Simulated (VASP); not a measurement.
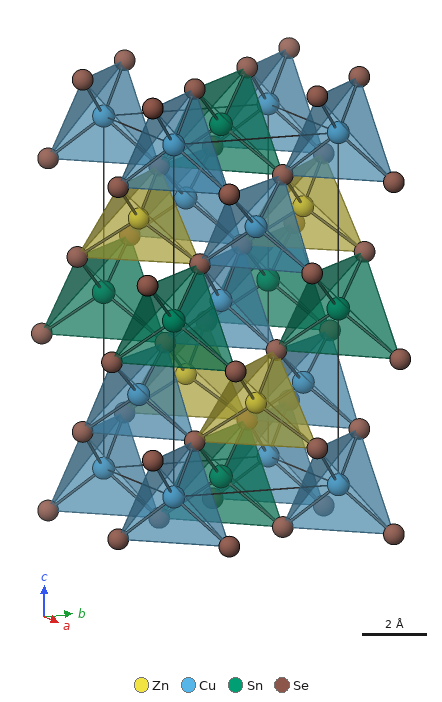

Figure 1. The structure as given in the input (polyhedral view of the cell 2 times as large as that of the calculation, set on its symmetry axes, seen slightly off an axis; polyhedra are completed across the faces of the cell).

Optical-spectrum calculation, with input and output: ZnCu2SnSe4 (part 1 of 4)

ZnCu2SnSe4 (I-4, 8 atoms in the cell), computed with Kohn-Sham DFT of a periodic cell, PBE, VASP PAW PBE potentials, recommended, no spin polarisation (VASP 6.6.1).

The structure derives from a Materials Project entry.

### OSZICAR
```
N       E                     dE             d eps       ncg     rms          rms(c)
DAV:   1     0.708243244002E+03    0.70824E+03   -0.26636E+04 71084   0.104E+03
DAV:   2     0.119451972643E+03   -0.58879E+03   -0.51845E+03 63224   0.317E+02
DAV:   3    -0.220099610545E+02   -0.14146E+03   -0.13075E+03 68724   0.126E+02
DAV:   4    -0.311314654060E+02   -0.91215E+01   -0.90252E+01 79216   0.352E+01
DAV:   5    -0.313640000223E+02   -0.23253E+00   -0.23238E+00 78600   0.601E+00    0.128E+01
DAV:   6    -0.315939392319E+02   -0.22994E+00   -0.14944E+01 86720   0.504E+01    0.977E+00
DAV:   7    -0.295175387936E+02    0.20764E+01   -0.45043E+00 89856   0.387E+01    0.443E+00
DAV:   8    -0.295403095386E+02   -0.22771E-01   -0.72528E-01101864   0.919E+00    0.241E+00
DAV:   9    -0.294901326317E+02    0.50177E-01   -0.34068E-01 92840   0.755E+00    0.671E-01
DAV:  10    -0.294852085104E+02    0.49241E-02   -0.30869E-02 98416   0.219E+00    0.171E-01
DAV:  11    -0.294862490367E+02   -0.10405E-02   -0.61054E-03 98932   0.654E-01    0.146E-01
DAV:  12    -0.294863674576E+02   -0.11842E-03   -0.75705E-04 98192   0.521E-01    0.625E-02
DAV:  13    -0.294864121260E+02   -0.44668E-04   -0.16022E-04 93680   0.147E-01    0.245E-02
DAV:  14    -0.294864296034E+02   -0.17477E-04   -0.45444E-05 97672   0.633E-02    0.163E-02
DAV:  15    -0.294864297024E+02   -0.99048E-07   -0.13656E-05 94608   0.373E-02    0.404E-03
DAV:  16    -0.294864300243E+02   -0.32185E-06   -0.15803E-06 65952   0.908E-03
   1 F= -.29486430E+02 E0= -.29486403E+02  d E =-.542631E-04
 imaginary and real dielectric function
```

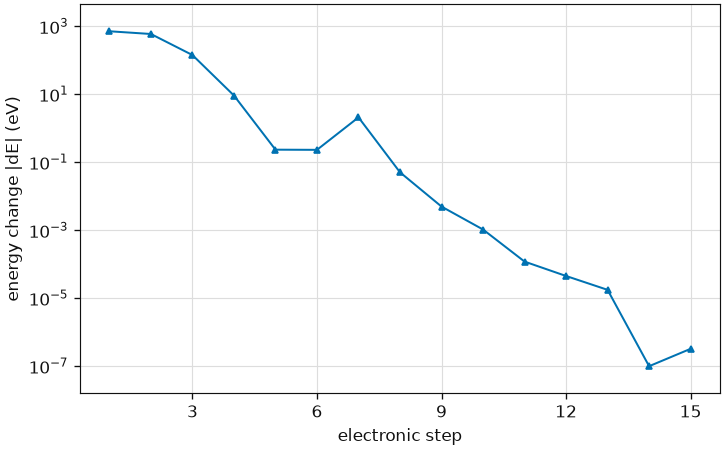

Figure 2. Convergence of the self-consistent field: energy change |dE| against the electronic step. It takes 15 electronic steps. The density is held fixed in the first few steps, and dE rises again when its update begins.

### Parts of OUTCAR
```
SYSTEM = ZnCu2SnSe4
   PREC = Accurate
   ENCUT = 520
   EDIFF = 1E-6
   ISMEAR = 0
   LREAL = .FALSE.
   LASPH = .TRUE.
   NELM = 80
   ISIF = 2
   GGA = PE

 ion  position               nearest neighbor table
   1  0.750  0.250  0.500-   6 2.45   5 2.45   8 2.45   7 2.45
   2  0.250  0.750  0.500-   5 2.39   8 2.39   7 2.39   6 2.39
   3  0.000  0.000  0.000-   6 2.39   7 2.39   5 2.39   8 2.39
   4  0.500  0.500  0.000-   7 2.59   6 2.59   8 2.59   5 2.59
   5  0.630  0.640  0.531-   2 2.39   3 2.39   1 2.45   4 2.59
   6  0.109  0.099  0.469-   2 2.39   3 2.39   1 2.45   4 2.59
   7  0.901  0.370  0.010-   2 2.39   3 2.39   1 2.45   4 2.59
   8  0.360  0.891  0.990-   2 2.39   3 2.39   1 2.45   4 2.59

  LATTYP: Found a body centered tetragonal cell.
 ALAT       =     5.6650243477
 C/A-ratio  =     1.9993276953

  Lattice vectors:

 A1 = (  -2.8325121760,   2.8325121717,   5.6631200365)
 A2 = (   2.8325121760,  -2.8325121717,   5.6631200365)
 A3 = (   2.8325121717,   2.8325121760,  -5.6631200365)

Analysis of symmetry for initial positions (statically):
=====================================================================
 Subroutine PRICEL returns:
 Original cell was already a primitive cell.

 Routine SETGRP: Setting up the symmetry group for a
 body centered tetragonal supercell.

 Subroutine GETGRP returns: Found  4 space group operations
 (whereof  4 operations were pure point group operations)
 out of a pool of 16 trial point group operations.

The static configuration has the point symmetry S_4 .

Analysis of symmetry for dynamics (positions and initial velocities):
=====================================================================
 Subroutine PRICEL returns:
 Original cell was already a primitive cell.

 Routine SETGRP: Setting up the symmetry group for a
 body centered tetragonal supercell.

 Subroutine GETGRP returns: Found  4 space group operations
 (whereof  4 operations were pure point group operations)
 out of a pool of 16 trial point group operations.

The dynamic configuration has the point symmetry S_4 .

 Subroutine INISYM returns: Found  4 space group operations
 (whereof  4 operations are pure point group operations),
 and found     1 'primitive' translations

----------------------------------------------------------------------------------------

                                     Primitive cell

  volume of cell :     181.7437

  direct lattice vectors                    reciprocal lattice vectors
    -2.832512176  2.832512172  5.663120036    -0.000000000  0.176521748  0.088290553
     2.832512176 -2.832512172  5.663120036     0.176521748  0.000000000  0.088290553
     2.832512172  2.832512176 -5.663120036     0.176521748  0.176521748  0.000000000

  length of vectors
     6.936654740  6.936654740  6.936654740     0.197370589  0.197370589  0.249639450

  position of ions in fractional coordinates (direct lattice)
     0.750000000  0.250000000  0.500000000
     0.250000000  0.750000000  0.500000000
     0.000000000  0.000000000  0.000000000
     0.500000000  0.500000000  0.000000000
     0.629939798  0.639855987  0.530996043
     0.108859944  0.098943755  0.469003957
     0.901056245  0.370060202  0.009916189
     0.360144013  0.891140056  0.990083811

  ion indices of the primitive-cell ions
   primitive index   ion index
                 1           1
                 2           2
                 3           3
                 4           4
                 5           5
                 6           6
                 7           7
                 8           8

----------------------------------------------------------------------------------------

 KPOINTS: regular mesh

Automatic generation of k-mesh.
 Grid dimensions read from file:
 generate k-points for:   14   14   14

 Generating k-lattice:

  Cartesian coordinates                     Fractional coordinates (reciprocal lattice)
    -0.000000000  0.012608696  0.006306468     0.071428571 -0.000000000  0.000000000
     0.012608696  0.000000000  0.006306468    -0.000000000  0.071428571  0.000000000
     0.012608696  0.012608696  0.000000000    -0.000000000  0.000000000  0.071428571

  Length of vectors
     0.014097899  0.014097899  0.017831389

  Shift w.r.t. Gamma in fractional coordinates (k-lattice)
     0.000000000  0.000000000  0.000000000

 Subroutine IBZKPT returns following result:
 ===========================================

 Found    376 irreducible k-points:

 Following reciprocal coordinates:
            Coordinates               Weight
  0.000000  0.000000  0.000000      1.000000
  0.071429  0.000000  0.000000      8.000000
  0.142857  0.000000 -0.000000      8.000000
  0.214286 -0.000000  0.000000      8.000000
  0.285714  0.000000  0.000000      8.000000
  0.357143 -0.000000 -0.000000      8.000000
  0.428571 -0.000000  0.000000      8.000000
  0.500000 -0.000000  0.000000      4.000000
  0.071429  0.071429  0.000000      8.000000
  0.142857  0.071429 -0.000000      8.000000
 -0.142857 -0.071429  0.214286      8.000000
  0.214286  0.071429 -0.000000      8.000000
 -0.214286 -0.071429  0.285714      8.000000
  0.285714  0.071429 -0.000000      8.000000
 -0.285714 -0.071429  0.357143      8.000000
  0.357143  0.071429  0.000000      8.000000
 -0.357143 -0.071429  0.428571      8.000000
  0.428571  0.071429  0.000000      8.000000
 -0.428571 -0.071429  0.500000      8.000000
  0.500000  0.071429  0.000000      8.000000
  0.500000 -0.071429 -0.428571      8.000000
 -0.428571  0.071429  0.000000      8.000000
  0.428571 -0.071429 -0.357143      8.000000
 -0.357143  0.071429  0.000000      8.000000
 [... further k-points ...]
   k-points           NKPTS =    376   k-points in BZ     NKDIM =    376   number of bands    NBANDS=     84
   number of dos      NEDOS =   3000   number of ions     NIONS =      8
   total plane-waves  NPLWV = 157464
   dimension x,y,z NGX =    54 NGY =   54 NGZ =   54
   dimension x,y,z NGXF=   108 NGYF=  108 NGZF=  108
   ions per type =               1   2   1   4
   NGX,Y,Z   is equivalent  to a cutoff of  12.94, 12.94, 12.94 a.u.
   NGXF,Y,Z  is equivalent  to a cutoff of  25.88, 25.88, 25.88 a.u.
 SYSTEM =  ZnCu2SnSe4
   PREC   = accura    normal or accurate (medium, high low for compatibility)
   ISTART =      0    job   : 0-new  1-cont  2-samecut
   ICHARG =      2    charge: 1-file 2-atom 10-const
   ISPIN  =      1    spin polarized calculation?
   LNONCOLLINEAR =      F non collinear calculations
   LSORBIT =      F    spin-orbit coupling
   LASPH  =      T    aspherical Exc in radial PAW
   ENCUT  =  520.0 eV  38.22 Ry    6.18 a.u.  12.90 12.90 12.90*2*pi/ulx,y,z
   NELM   =     80;   NELMIN=  2; NELMDL= -5     # of ELM steps
   EDIFF  = 0.1E-05   stopping-criterion for ELM
   LREAL  =      F    real-space projection
   EDIFFG = 0.1E-04   stopping-criterion for IOM
   NSW    =      0    number of steps for IOM
   IBRION =     -1    ionic relax: 0-MD 1-quasi-New 2-CG
   NFREE  =      0    steps in history (QN), initial steepest desc. (CG)
   ISIF   =      2    stress and relaxation
   ISYM   =      2    0-nonsym 1-usesym 2-fastsym
   POTIM  = 0.5000    time-step for ionic-motion
   TEBEG  =    0.0;   TEEND  =   0.0 temperature during run
   PSTRESS=    0.0 pullay stress
   NELECT =      72.0000    total number of electrons
   NUPDOWN=      -1.0000    fix difference up-down
   EMIN   =  10.00;   EMAX   =-10.00  energy-range for DOS
   EFERMI =   0.00;   METHOD = LEGACY
   ISMEAR =     0;   SIGMA  =   0.05  broadening in eV -4-tet -1-fermi 0-gaus
   EFERMI_NEDOS =   21; number of points for ismear=-14 and -15
   IALGO  =     38    algorithm
   IMIX   =      4    mixing-type and parameters
     AMIX     =   0.40;   BMIX     =  1.00
     AMIX_MAG =   1.60;   BMIX_MAG =  1.00
  volume/ion in A,a.u.               =      22.72       153.31
  Fermi-wavevector in a.u.,A,eV,Ry     =   1.202355  2.272121 19.669351  1.445656
  Thomas-Fermi vector in A             =   2.338138
   LORBIT       =      0    0 simple, 1 ext, 2 COOP (PROOUT), +10 PAW based schemes
   GGA     = PE    functional components
   LHFCALC =     F    Hartree Fock is set to
   AEXX    =    0.0000 exact exchange contribution
   IVDW    =     0    specifies the selected vdW correction
   LEPSILON=     F    determine dielectric tensor
   LRPA    =     F    only Hartree local field effects (RPA)
 non-spin polarized calculation
 Gauss-broadening in eV      SIGMA  =   0.05
  energy-cutoff  :      520.00
  volume of cell :      181.74
 maximum number of plane-waves:      4954
 NGX is ok and might be reduce to    54
   NGX = 25   NGY = 25   NGZ = 25

 number of electron      72.0000023 magnetization

 Free energy of the ion-electron system (eV)
  ---------------------------------------------------
  ext. energy  EPLUGINS =         0.00000000
  ---------------------------------------------------
  free energy    TOTEN  =       -29.48643002 eV

  energy without entropy =      -29.48637576  energy(sigma->0) =      -29.48640289

 E-fermi :   4.1650     XC(G=0):  -9.5380     alpha+bet : -9.0820

 val. band max:        4.1340863614   @ k =   0.0000   0.0000   0.0000
 cond. band min:       4.2984958378   @ k =   0.5000   0.5000   0.0000
 fundamental gap:      0.1644094763
 Fermi energy:         4.1650400059

 k-point     1 :       0.0000    0.0000    0.0000
  band No.  band energies     occupation
      1     -18.1334      2.00000
      2     -18.1299      2.00000
      3     -18.1299      2.00000
      4     -18.0770      2.00000
      5     -18.0732      2.00000
      6     -10.3185      2.00000
      7      -9.0598      2.00000
      8      -9.0421      2.00000
      9      -9.0421      2.00000
     10      -3.8357      2.00000
     11      -3.0981      2.00000
     12      -3.0460      2.00000
     13      -3.0431      2.00000
     14      -3.0431      2.00000
     15      -2.9559      2.00000
     16      -1.4929      2.00000
     17      -0.9437      2.00000
     18      -0.6303      2.00000
     19      -0.0869      2.00000
     20       0.0042      2.00000
     21       0.0042      2.00000
     22       0.5139      2.00000
     23       0.5139      2.00000
     24       0.8935      2.00000
     25       0.8935      2.00000
     26       0.9272      2.00000
     27       1.7221      2.00000
     28       1.8799      2.00000
     29       2.0146      2.00000
     30       2.2496      2.00000
     31       2.3107      2.00000
     32       2.3107      2.00000
     33       2.4606      2.00000
     34       3.9273      2.00000
     35       4.1113      1.87153
     36       4.1113      1.87152
     37       4.1341      1.61870
     38       5.7985      0.00000
     39       6.4176      0.00000
     40       7.5152      0.00000
     41       7.5152      0.00000
     42       8.5229      0.00000
     43       8.9945      0.00000
     44       9.2143      0.00000
     45       9.2143      0.00000
     46       9.7143      0.00000
     47      10.3970      0.00000
     48      10.3970      0.00000

 k-point     2 :       0.0714    0.0000    0.0000
  band No.  band energies     occupation
      1     -18.1334      2.00000
      2     -18.1299      2.00000
      3     -18.1299      2.00000
      4     -18.0770      2.00000
      5     -18.0732      2.00000
      6     -10.3029      2.00000
      7      -9.0661      2.00000
      8      -9.0531      2.00000
      9      -9.0478      2.00000
     10      -3.8291      2.00000
     11      -3.0942      2.00000
     12      -3.0507      2.00000
     13      -3.0443      2.00000
     14      -3.0409      2.00000
     15      -2.9540      2.00000
     16      -1.4960      2.00000
     17      -0.9571      2.00000
     18      -0.6325      2.00000
     19      -0.1676      2.00000
     20       0.0421      2.00000
     21       0.1005      2.00000
     22       0.4873      2.00000
     23       0.5101      2.00000
     24       0.8728      2.00000
     25       0.8836      2.00000
     26       0.9556      2.00000
     27       1.7403      2.00000
     28       1.8919      2.00000
     29       2.0207      2.00000
     30       2.2114      2.00000
     31       2.2999      2.00000
     32       2.3481      2.00000
     33       2.4832      2.00000
     34       3.6282      2.00000
     35       4.0591      1.99726
     36       4.1066      1.90177
     37       4.4120      0.00000
     38       5.8774      0.00000
     39       6.4835      0.00000
     40       7.4735      0.00000
     41       7.4770      0.00000
     42       8.5434      0.00000
     43       8.8459      0.00000
     44       9.2072      0.00000
     45       9.2846      0.00000
     46       9.6432      0.00000
     47      10.2859      0.00000
     48      10.4307      0.00000
```

Run time: the VASP run behind this (8 atoms in its input) took 33 min on 4 MPI ranks of Intel Xeon 6975P-C (Granite Rapids). Launch command: `mpirun -np 4 vasp_std > vasp.out`. The host was shared with other jobs.
